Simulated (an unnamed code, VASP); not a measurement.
# TePb: VASP beside the unnamed code

Aim: how closely do two programs agree when they are given the same cell, functional and k mesh?

Main program and level: unnamed code; plane waves, with VASP 6.6.1 beside it; band structure at HSEsol and band structure at HSE06, spin-orbit coupling.

## Step 1: Set-up

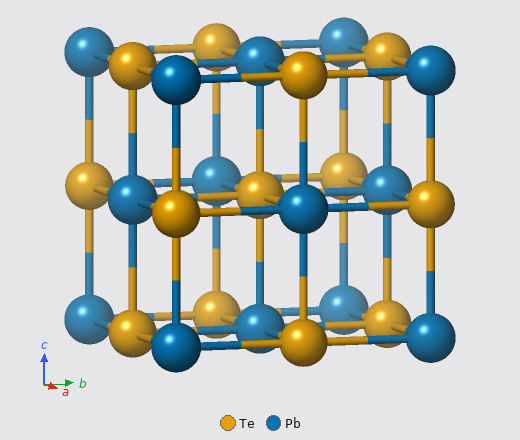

Start, viewed slightly off an axis; tellurium orange, lead blue. This picture shows the conventional cell, with its axes. Some periodic images of atoms are drawn too.

Structure file:

```cif
data_structure
_symmetry_space_group_name_H-M 'Fm-3m'
_symmetry_Int_Tables_number 225
_cell_length_a 6.4620
_cell_length_b 6.4620
_cell_length_c 6.4620
_cell_angle_alpha 90.000
_cell_angle_beta 90.000
_cell_angle_gamma 90.000
_cell_volume 269.84
loop_
_atom_site_label
_atom_site_type_symbol
_atom_site_symmetry_multiplicity
_atom_site_Wyckoff_symbol
_atom_site_fract_x
_atom_site_fract_y
_atom_site_fract_z
_atom_site_occupancy
Te1 Te 4 b 0.50000 0.00000 0.00000 1
Pb1 Pb 4 a 0.00000 0.00000 0.00000 1
```

## Step 2: unnamed code: band structure, HSEsol

The unnamed code runs on its default PAW (the set named soft_2) files.

The same path points are solved in both programs, so levels can be compared one by one.

The input, input.yaml:

```yaml
crystal:
  lattice:
    - [0.0, 3.231, 3.231]
    - [3.231, 0.0, 3.231]
    - [3.231, 3.231, 0.0]
  atoms:
    - { symbol: Te, position: [0.5, 0.5, 0.5] }
    - { symbol: Pb, position: [0.0, 0.0, 0.0] }
hamiltonian:
  xc:
    exchange: hjs_pbesol
    correlation: pbesol
    exx: { coeff: 0.25, omega: 0.2 }
  pseudopotentials: { kind: paw }
kpoints:
  mp_grid: { grid: [4, 4, 4] }
  band_path:
    path:
      - [0.0, 0.0, 0.0]
      - [0.5, 0.0, 0.5]
      - [0.5, 0.2, 0.7]
      - [0.4, 0.35, 0.75]
      - [0.15, 0.15, 0.3]
      - [0.2, 0.2, 0.2]
      - [0.5, 0.5, 0.5]
      - [0.55, 0.4, 0.55]
      - [0.6, 0.25, 0.65]
      - [0.5, 0.25, 0.75]
      - [0.5, 0.5, 0.5]
      - [0.375, 0.375, 0.75]
      - [0.5, 0.0, 0.5]
    npoints: 1
scf:
  occupations: { method: gaussian, width: 0.02 }
  n_extra_bands: 7
output:
  forces: true
  stress: true
  eigenvalues: true
  write_density: true
  write_potential: true
  elf: true
  volumetric_format: npy
```

Started as:

```console
$ dft run input.yaml --threads 4 --pin off --max-ram 9216MiB --backend cpu --events-out ev --progress --plain --runs-dir out
```

Numbers of over 12 decimals in the logs are rounded to 6 here.

Output:

```text
Warning: output.stress: scf.convergence.dr2_threshold = 1e-7 eV (the SCF's general default) is looser than the 2e-10 eV advised for a printed stress (1e-10 eV for each atom of the cell: 2). What an SCF threshold leaves in a stress goes as its square root, and in the free energy as the threshold itself, and one threshold admits the most on a small cell: [figures from the program's tests cut] Set scf.convergence.dr2_threshold to 2e-10 eV or tighter. The threshold is an SCF's pass mark: one that does not reach it within its budget of iterations ends unconverged, or closes short of it on a stop that the run arms, and scf.convergence.dr2_threshold's page says what that costs each kind of run
Warning: output.stress: scf.exx.energy_threshold = 1e-6 eV is looser than the 2e-8 eV advised for a stress under a hybrid functional (1e-8 eV for each atom of the cell: 2). Every SCF of the exchange loop can meet its threshold on dr2 while the loop round them stops early: no threshold on dr2 bounds what that leaves in the stress. Set scf.exx.energy_threshold to 2e-8 eV or tighter. The threshold is the loop's pass mark: a loop that does not reach it within its budget of cycles ends unconverged, and scf.exx.energy_threshold's page has the law
scf.n_extra_bands = 7 over 15 filled bands (N_el = 30.0): the run solves 22 bands
Engine: dft, x86_64-unknown-linux-gnu
Pseudopotentials: kind: paw
Pseudopotential: Te, paw, valence charge 16, recommended cutoff 420 eV (normal), Te.paw
Pseudopotential: Pb, paw, valence charge 14, recommended cutoff 420 eV (normal), Pb.paw
Functional definition: unnamed
  parameter a_1 = 0.25
  parameter omega_1 = 0.2/angstrom
  exchange = pbe_x(mu = 0.123457) + (-a_1)*hjs_pbesol_x_sr(omega_1) + a_1*exact_x_sr(omega_1)
  correlation = pbe_c(beta = 0.046)
Crystal: 2 atoms, lattice volume = 67.459 Å³
Basis set: ecut = 420 eV, 1363 PW (Γ), exchange–correlation on 64×64×64 points (8 copies of the dense FFT grid, shifted against one another)
Bands: 22, of which v1, the nominal top of the filled ones, is band 15 counted from 1 (14 counted from 0)
Symmetry: 48 space group operations
Space group: Fm-3m (ITA 225), of the structure as read, at distance tolerance 4.1e-5 Å
k-points: 8 of 64
Non-local potential: Te, projectors of the file, l = 0: 2, l = 1: 2, l = 2: 2, l = 3: 2
Non-local potential: Pb, projectors of the file, l = 0: 2, l = 1: 2, l = 2: 2, l = 3: 2
PAW form: soft (Blöchl's): semilocal exchange-correlation on the pseudo side does not see the compensation charge
PAW frozen core: Te, regenerated for the run's functional, and the local potential with it (the file was generated under x = pbe(κ = 0.804, μ = 0.219515), c = pbe(β = 0.066725))
PAW frozen core: Pb, regenerated for the run's functional, and the local potential with it (the file was generated under x = pbe(κ = 0.804, μ = 0.219515), c = pbe(β = 0.066725))
PAW one-centre angular grid: Te, 590 points (default); XC on 64 Gauss nodes
PAW one-centre angular grid: Pb, 590 points (default); XC on 64 Gauss nodes
Initial density: superposition of atomic densities (neutral atoms: chi_scale 0, normalization atom), corrected by the library's trained network
Initial wavefunctions: pseudopotential atomic-orbital guess
Functional: x = pbesol(κ = 0.804, μ = 0.123457), c = pbesol(β = 0.046), warm-up for x = hjs_pbesol + 0.25 (exact − hjs_pbesol) at short range (ω = 0.2 Å⁻¹), c = pbesol(β = 0.046)
SCF iter   1: F=—  HF=-18657.184601 eV  |F-HF|=—  |Δ(HF+E_count)|=         —  Δρ=2.19e-3  dr2=5.95e-3  ethr=1.77e-3  ⟨swp⟩=13.8  Hψ=877  notcnv=0
preconditioner: auto → none  [insulator: Δε(μ)=0.648 eV  Ē_g=16.908 eV  σ=0.020 eV  W_gap=1.00  n_scr=14 (ndim 8)  ℏωp=20.2 eV  f_vac=0.014  D(μ)=0.00/eV (n_scr^D=0)]
iter 2 solved again at ethr=1.67e-6 eV; its pass at ethr=1.98e-5 eV (dr2=5.00e-4 eV) is discarded
SCF iter   2: F=—  HF=-18657.183320 eV  |F-HF|=—  |Δ(HF+E_count)|=   1.28e-3  Δρ=7.75e-4  dr2=5.11e-4  ethr=1.67e-6  ⟨swp⟩=2.6  Hψ=842  notcnv=0  defer=6
SCF iter   3: F=—  HF=-18657.183250 eV  |F-HF|=—  |Δ(HF+E_count)|=   6.96e-5  Δρ=3.60e-4  dr2=6.69e-5  ethr=1.67e-6  ⟨swp⟩=4.0  Hψ=347  notcnv=0  defer=2
SCF iter   4: F=-18657.183280 eV  HF=-18657.183278 eV  |F-HF|=2.75e-6  |Δ(HF+E_count)|=   2.74e-5  Δρ=1.43e-4  dr2=1.16e-5  ethr=2.23e-7  ⟨swp⟩=3.0  Hψ=322  notcnv=0  defer=2
SCF 1 stopped early in 4 iterations: F = -18657.183280 eV  dr2 = 1.16e-5
  greatest PAW one-centre occupation: 0.998 electrons in one spin orbital (limit 2), on the Te atom at site 0 (counted from 0), in its partial waves of l = 2
Initial density: handed on by an earlier stage of this run
Initial wavefunctions: those handed on with the density
Functional: x = hjs_pbesol + 0.25 (exact − hjs_pbesol) at short range (ω = 0.2 Å⁻¹), c = pbesol(β = 0.046)
Exchange kernel: α = 0.2500, screened, ω = 0.2000 Å⁻¹, Wigner–Seitz truncation, v(0) = 1120.4729 eV·Å³, q-mesh 4×4×4, nearest image of the exchange supercell L = 18.28 Å, pair-density grid 18×18×18, without the augmentation charges, whose exchange is taken in its separable form by FFT convolution over the k-point mesh (sized by the pseudopotential files, 25×25×25 at the most), smooth part of the exact exchange by density-matrix convolution
Frozen-core exchange: fock
SCF iter   1: F=—  HF=-18725.327759 eV  |F-HF|=—  |Δ(HF+E_count)|=         —  Δρ=5.06e-3  dr2=1.71e-2  ethr=3.86e-7  ⟨swp⟩=8.6  Hψ=900  notcnv=0
preconditioner: auto → none  [insulator: Δε(μ)=1.059 eV  Ē_g=18.805 eV  σ=0.020 eV  W_gap=1.00  n_scr=14 (ndim 8)  ℏωp=20.2 eV  f_vac=0.010  D(μ)=0.00/eV (n_scr^D=0)]
SCF iter   2: F=—  HF=-18725.322030 eV  |F-HF|=—  |Δ(HF+E_count)|=   5.73e-3  Δρ=1.63e-3  dr2=1.83e-3  ethr=3.86e-7  ⟨swp⟩=4.5  Hψ=632  notcnv=0
SCF iter   3: F=—  HF=-18725.327132 eV  |F-HF|=—  |Δ(HF+E_count)|=   5.10e-3  Δρ=1.01e-3  dr2=8.07e-4  ethr=3.86e-7  ⟨swp⟩=4.0  Hψ=537  notcnv=0
SCF iter   4: F=—  HF=-18725.326877 eV  |F-HF|=—  |Δ(HF+E_count)|=   2.55e-4  Δρ=2.03e-4  dr2=3.22e-5  ethr=3.86e-7  ⟨swp⟩=3.6  Hψ=380  notcnv=0
SCF iter   5: F=—  HF=-18725.326960 eV  |F-HF|=—  |Δ(HF+E_count)|=   8.28e-5  Δρ=1.07e-4  dr2=1.89e-5  ethr=5.03e-8  ⟨swp⟩=3.9  Hψ=343  notcnv=0
SCF iter   6: F=-18725.326954 eV  HF=-18725.326954 eV  |F-HF|=6.83e-7  |Δ(HF+E_count)|=   5.40e-6  Δρ=1.96e-5  dr2=2.63e-6  ethr=5.03e-8  ⟨swp⟩=3.5  Hψ=328  notcnv=0
SCF 2 stopped early in 6 iterations: F = -18725.326954 eV  dr2 = 2.63e-6
hybrid outer 1: dexx = +5.836e-3 eV, tail = 5.48e-5 eV
Exchange kernel: α = 0.2500, screened, ω = 0.2000 Å⁻¹, Wigner–Seitz truncation, v(0) = 1120.4729 eV·Å³, q-mesh 4×4×4, nearest image of the exchange supercell L = 18.28 Å, pair-density grid 18×18×18, without the augmentation charges, whose exchange is taken in its separable form by FFT convolution over the k-point mesh (sized by the pseudopotential files, 25×25×25 at the most), smooth part of the exact exchange by density-matrix convolution
Frozen-core exchange: fock
SCF iter   1: F=—  HF=-18725.326925 eV  |F-HF|=—  |Δ(HF+E_count)|=         —  Δρ=3.61e-5  dr2=1.23e-6  ethr=9.13e-7  ⟨swp⟩=4.2  Hψ=425  notcnv=0
preconditioner: auto → none  [insulator: Δε(μ)=1.069 eV  Ē_g=18.789 eV  σ=0.020 eV  W_gap=1.00  n_scr=14 (ndim 8)  ℏωp=20.2 eV  f_vac=0.010  D(μ)=0.00/eV (n_scr^D=0)]
SCF iter   2: F=—  HF=-18725.326925 eV  |F-HF|=—  |Δ(HF+E_count)|=   1.79e-7  Δρ=7.31e-6  dr2=4.84e-8  ethr=3.85e-9  ⟨swp⟩=4.0  Hψ=424  notcnv=0
SCF iter   3: F=—  HF=-18725.326925 eV  |F-HF|=—  |Δ(HF+E_count)|=   1.78e-7  Δρ=4.34e-6  dr2=2.22e-8  ethr=3.51e-11  ⟨swp⟩=4.6  Hψ=571  notcnv=0  defer=1
SCF iter   4: F=-18725.326925 eV  HF=-18725.326925 eV  |F-HF|=6.55e-11  |Δ(HF+E_count)|=   6.20e-9  Δρ=1.17e-6  dr2=4.14e-10  ethr=3.51e-11  ⟨swp⟩=3.5  Hψ=374  notcnv=0
SCF 3 converged in 4 iterations: F = -18725.326925 eV  dr2 = 4.14e-10
  Residual-converged pass: ⟨swp⟩=3.0  Hψ=372  notcnv=0  max |occ|·‖R‖ = 2.3e-6 eV (tolerance 2.4e-6 eV)  dr2=4.19e-10  dr2_onsite=8.06e-11  max |Δocc| = 3.5e-320
hybrid outer 2: dexx = +1.936e-7 eV, tail = 6.45e-9 eV, Δε = 2.48e-3 eV (about 5.80e-5 eV left of the loop's levels)
NSCF: frozen V_eff on 13 k-points
hybrid SCF converged: 2 outer / 10 inner (+4 warm-up), last move |dexx| = 1.94e-7 eV, tail = 6.45e-9 eV
Stability not checked: this state was not tested for a lower state beside it, because the functional holds exact exchange (a hybrid, or Hartree-Fock), whose exchange loop this test does not read (fock_operator; see scf.lower_state_search)
Free energy (F): -18725.326925 eV
Frozen-core exchange: fock
Harris-Foulkes:  -18725.326925 eV  (|F-HF|=6.55e-11)
Internal energy: -18725.326925 eV  (E = F + TS)
E sigma→0 (E₀):  -18725.326925 eV
Fermi energy:    8.856104 eV
--- Per-component energies (eV) ---
  E_band       = -375.856868
  E_kinetic    = 467.801014
  E_local      = -2389.162296  (includes V_loc(G=0)·N_el)
  E_nonlocal   = 43.950781
  E_hartree    = 1255.793476
  E_xc         = -274.266032
  E_vxc        = -189.961555  (∫ρ·V_xc dr)
  E_exx        = -76.901157  (= α·E_x^exact, valence–valence)
  E_paw        = -14900.099991  (= ΣΔE_a)
  E_vpaw       = -666.269917  (= ΣTr[D̂ρ^β])
  E_aug_tail   = -0.000150  (compensation charges beyond the density's cutoff)
  E_ewald      = -2852.919164
  E_core_change = 0.476597  (= ΣΔE_core)
  E_smearing   = -0.000000  (= −TS)
  E_closure    = -0.000001  (closes the sum)
  Σ components = -18725.326925   (vs F -18725.326925, Δ=-3.64e-12)
--- Forces (eV/Å), atoms counted from 1 ---
  atom   1  Te     0.00000000    -0.00000000     0.00000000
  atom   2  Pb    -0.00000000     0.00000000    -0.00000000
  max |Σ_I F_I| component: 2.70e-30 eV/Å
--- Stress (GPa, compression-positive) ---
       -0.507396       0.000000      -0.000000
       -0.000000      -0.507396       0.000000
        0.000000       0.000000      -0.507396
  P = ⅓ Tr σ = -0.5074 GPa (-5.074 kbar)
--- Band table (eV; the first three rows and the last of 8) ---
  k-point 0: bands = [... 11 lower, 2.3845, 6.7421, 6.7421, 6.7421, 13.0373, 13.0373, 13.0373, 14.6969, ... 3 higher]
  k-point 1: bands = [... 11 lower, 0.6910, 6.9223, 6.9223, 7.6115, 10.8644, 11.2129, 11.2129, 14.8370, ... 3 higher]
  k-point 2: bands = [... 11 lower, -1.1188, 7.2256, 7.2256, 8.3214, 9.3908, 9.9300, 9.9300, 17.3841, ... 3 higher]
  k-point 7: bands = [... 11 lower, -0.3858, 4.0210, 4.0210, 7.8662, 10.3975, 14.1560, 14.1560, 15.9310, ... 3 higher]
```

Wall time 21 s (4 threads of AMD EPYC 9R14 (Zen 4), shared host); peak memory 0.97 GiB; 76 s of CPU time.

Reading the cycles: dr2 is the Hartree energy of the density residual (eV), the measure of convergence; HF is the Harris–Foulkes estimate of the energy, which meets the free energy F at convergence.

## Step 3: VASP: band structure, HSEsol

The same cell, functional, mesh and smearing now go to VASP, with its own data sets and cutoff.

Lines of VASP's logs that name or quote its potential files are left out.

The input, INCAR:

```
SYSTEM = TePb
PREC = Accurate
ENCUT = 407
EDIFF = 1E-06
NELM = 100
ISMEAR = 0
SIGMA = 0.02
LREAL = .FALSE.
ALGO = Normal
LHFCALC = .TRUE.
AEXX = 0.25
GGA = PS
HFSCREEN = 0.2
LASPH = .TRUE.
NBANDS = 16
PRECFOCK = Fast
LORBIT = 11
LWAVE = .FALSE.
LCHARG = .FALSE.
KPAR = 4
```

The input, POSCAR:

```
TePb
1.0
    0.0000000000      3.2310000000      3.2310000000
    3.2310000000      0.0000000000      3.2310000000
    3.2310000000      3.2310000000      0.0000000000
Te Pb
1 1
Direct
    0.5000000000      0.5000000000      0.5000000000
    0.0000000000      0.0000000000      0.0000000000
```

The input, KPOINTS:

```
Automatic mesh
0
Gamma
4 4 4
0 0 0
```

The input, KPOINTS_OPT:

```
Line mode
6
Line-mode
Reciprocal
  0.00000000   0.00000000   0.00000000 GAMMA
  0.50000000   0.00000000   0.50000000 X

  0.50000000   0.00000000   0.50000000 X
  0.50000000   0.25000000   0.75000000 W

  0.50000000   0.25000000   0.75000000 W
  0.37500000   0.37500000   0.75000000 K

  0.37500000   0.37500000   0.75000000 K
  0.00000000   0.00000000   0.00000000 GAMMA

  0.00000000   0.00000000   0.00000000 GAMMA
  0.50000000   0.50000000   0.50000000 L

  0.50000000   0.50000000   0.50000000 L
  0.62500000   0.25000000   0.62500000 U

  0.62500000   0.25000000   0.62500000 U
  0.50000000   0.25000000   0.75000000 W

  0.50000000   0.25000000   0.75000000 W
  0.50000000   0.50000000   0.50000000 L

  0.50000000   0.50000000   0.50000000 L
  0.37500000   0.37500000   0.75000000 K

  0.62500000   0.25000000   0.62500000 U
  0.50000000   0.00000000   0.50000000 X
```

Potentials, in the order of the species: Te and Pb_d (PBE family, release 64).

Started as:

```console
$ mpirun -np 4 vasp_std
```

Output:

```text
[banner, memory and clock lines left out]
running    4 mpi-ranks, on    1 nodes
 distrk:  each k-point on    1 cores,    4 groups
 distr:  one band on    1 cores,    1 groups

 POSCAR found type information on POSCAR TePb
 POSCAR found :  2 types and       2 ions
|                                                                             |
|               ----> ADVICE to this user running VASP <----                  |
|                                                                             |
|     You enforced a specific xc type in the INCAR file but a different       |
|     [... a line on the potential file left out ...]
|     I HOPE YOU KNOW WHAT YOU ARE DOING!                                     |
|                                                                             |

 LDA part: xc-table for (Slater+PW92), standard interpolation
 found WAVECAR, reading the header
 POSCAR, INCAR and KPOINTS ok, starting setup
 FFT: planning ... GRIDC
 FFT: planning ... GRID_SOFT
 FFT: planning ... GRID
 reading WAVECAR
 the WAVECAR file was read successfully
 initial charge from wavefunction
 entering main loop
       N       E                     dE             d eps       ncg     rms          rms(c)
DAV:   1    -0.950212394737E+01   -0.95021E+01   -0.10412E+00   264   0.904E+00    0.893E+00
DAV:   2    -0.950825423436E+01   -0.61303E-02   -0.29644E-02   344   0.124E+00    0.575E+00
DAV:   3    -0.950741959320E+01    0.83464E-03   -0.15983E-03   392   0.420E-01    0.356E+00
DAV:   4    -0.950716261315E+01    0.25698E-03   -0.32917E-04   384   0.170E-01    0.213E+00
DAV:   5    -0.950710169794E+01    0.60915E-04   -0.90924E-05   336   0.846E-02    0.128E+00
DAV:   6    -0.950708216392E+01    0.19534E-04   -0.15414E-05   368   0.399E-02    0.770E-01
DAV:   7    -0.950707591151E+01    0.62524E-05   -0.40637E-06   336   0.190E-02    0.460E-01
DAV:   8    -0.950707450414E+01    0.14074E-05   -0.15507E-06   320   0.986E-03    0.275E-01
DAV:   9    -0.950707436667E+01    0.13747E-06   -0.47535E-07   240   0.534E-03
   1 F= -.95070744E+01 E0= -.95070744E+01  d E =-.310164E-37
 Start KPOINTS_OPT (optional k-point list driver)
k-point batch [1-8\60]
       N       E                     dE             ncg
DAV:   1     0.344875559251E+03   -0.27392E+04      256
DAV:   2    -0.989133112266E+03   -0.13340E+04      272
DAV:   3    -0.108589764210E+04   -0.96765E+02      352
DAV:   4    -0.108901115981E+04   -0.31135E+01      368
DAV:   5    -0.108909250478E+04   -0.81345E-01      384
DAV:   6    -0.108909359229E+04   -0.10875E-02      392
DAV:   7    -0.108909361060E+04   -0.18314E-04      360
DAV:   8    -0.108909361091E+04   -0.31147E-06      288
[...]
k-point batch [57-60\60]
       N       E                     dE             ncg
DAV:   1     0.251723983290E+04   -0.22050E+04      136
DAV:   2     0.187135319386E+04   -0.64589E+03      128
DAV:   3     0.182279522109E+04   -0.48558E+02      160
DAV:   4     0.182119580446E+04   -0.15994E+01      184
DAV:   5     0.182114305803E+04   -0.52746E-01      192
DAV:   6     0.182114026888E+04   -0.27891E-02      208
DAV:   7     0.182114022725E+04   -0.41630E-04      192
DAV:   8     0.182114022648E+04   -0.77635E-06      160
```

From OUTCAR (step 3):

```text
ion  position               nearest neighbor table
   1  0.500  0.500  0.500-   2 3.23   2 3.23   2 3.23   2 3.23   2 3.23   2 3.23
   2  0.000  0.000  0.000-   1 3.23   1 3.23   1 3.23   1 3.23   1 3.23   1 3.23

  LATTYP: Found a face centered cubic cell.
 ALAT       =     6.4620000000

 Subroutine GETGRP returns: Found 48 space group operations
 (whereof 48 operations were pure point group operations)

The static configuration has the point symmetry O_h .

 Found      8 irreducible k-points:

   k-points           NKPTS =      8   k-points in BZ     NKDIM =     64   number of bands    NBANDS=     16

   dimension x,y,z NGX =    30 NGY =   30 NGZ =   30
   dimension x,y,z NGXF=    60 NGYF=   60 NGZF=   60

   ENCUT  =  407.0 eV  29.91 Ry    5.47 a.u.   7.52  7.52  7.52*2*pi/ulx,y,z

   NELECT =      20.0000    total number of electrons

 k-points in reciprocal lattice and weights: Automatic mesh
   0.00000000  0.00000000  0.00000000       0.016
   0.25000000  0.00000000  0.00000000       0.125
   0.50000000  0.00000000  0.00000000       0.062
   0.25000000  0.25000000  0.00000000       0.094
   0.50000000  0.25000000  0.00000000       0.375
  -0.25000000  0.25000000  0.00000000       0.188
   0.50000000  0.50000000  0.00000000       0.047
  -0.25000000  0.50000000  0.25000000       0.094

  exchange ACFDT corr.  =         0.00000000  see jH, gK, PRB 81, 115126

 average (electrostatic) potential at core
       1 -84.3002       2 -85.8558

 E-fermi :   5.4139

 k-point     1 :       0.0000    0.0000    0.0000
  band No.  band energies     occupation
    ...
      6      -8.0763      2.00000
      7      -0.7381      2.00000
      8       3.6545      2.00000
      9       3.6545      2.00000
     10       3.6545      2.00000
     11       9.9693      0.00000
     12       9.9693      0.00000
     13       9.9693      0.00000
     14      11.5981      0.00000
     15      11.5981      0.00000
    ...

 k-point     2 :       0.2500    0.0000    0.0000
  band No.  band energies     occupation
    ...
      6      -7.4992      2.00000
      7      -2.4100      2.00000
      8       3.8340      2.00000
      9       3.8340      2.00000
     10       4.5133      2.00000
     11       7.7591      0.00000
     12       8.1364      0.00000
     13       8.1364      0.00000
     14      11.7516      0.00000
     15      12.7756      0.00000
    ...

 k-point     3 :       0.5000    0.0000    0.0000
  band No.  band energies     occupation
    ...
      6      -6.4823      2.00000
      7      -4.2074      2.00000
      8       4.1360      2.00000
      9       4.1360      2.00000
     10       5.2360      2.00000
     11       6.2628      0.00000
     12       6.8534      0.00000
     13       6.8534      0.00000
     14      14.3316      0.00000
     15      15.2666      0.00000
    ...

  energy-cutoff  :      407.00
  volume of cell :       67.46
      direct lattice vectors                 reciprocal lattice vectors
     0.000000000  3.231000000  3.231000000    -0.154750851  0.154750851  0.154750851
     3.231000000  0.000000000  3.231000000     0.154750851 -0.154750851  0.154750851
     3.231000000  3.231000000  0.000000000     0.154750851  0.154750851 -0.154750851

 POSITION                                       TOTAL-FORCE (eV/Angst)
 -----------------------------------------------------------------------------------
      3.23100      3.23100      3.23100         0.000000      0.000000     -0.000000
      0.00000      0.00000      0.00000        -0.000000     -0.000000      0.000000
 -----------------------------------------------------------------------------------
    total drift:                                0.000001      0.000001     -0.000002

  FREE ENERGIE OF THE ION-ELECTRON SYSTEM (eV)
  ---------------------------------------------------
  free  energy   TOTEN  =        -9.5070743667 eV

  energy  without entropy=       -9.5070743667  energy(sigma->0) =       -9.50707437

 total charge
# of ion       s       p       d       tot
------------------------------------------
    1        1.335   2.143   0.017   3.495
    2        1.486   0.542   9.837  11.865
--------------------------------------------------
tot          2.821   2.685   9.854  15.360

[... 3 further parts left out ...]
```

(Part 1 of 2 ends here.)

[Lines on the potential files, build, host, timing and source positions are cut from VASP's logs without a mark.]

[Logs are printed without paths, hosts, clocks, repeated set-up lines and the standing remarks that a program may print on its own settings, such as how far it seeks lower states.]

[Hosts, paths, dates, database ids (printed as entryN), source tags and the programs' standing remarks are cut or masked in the printed files.]
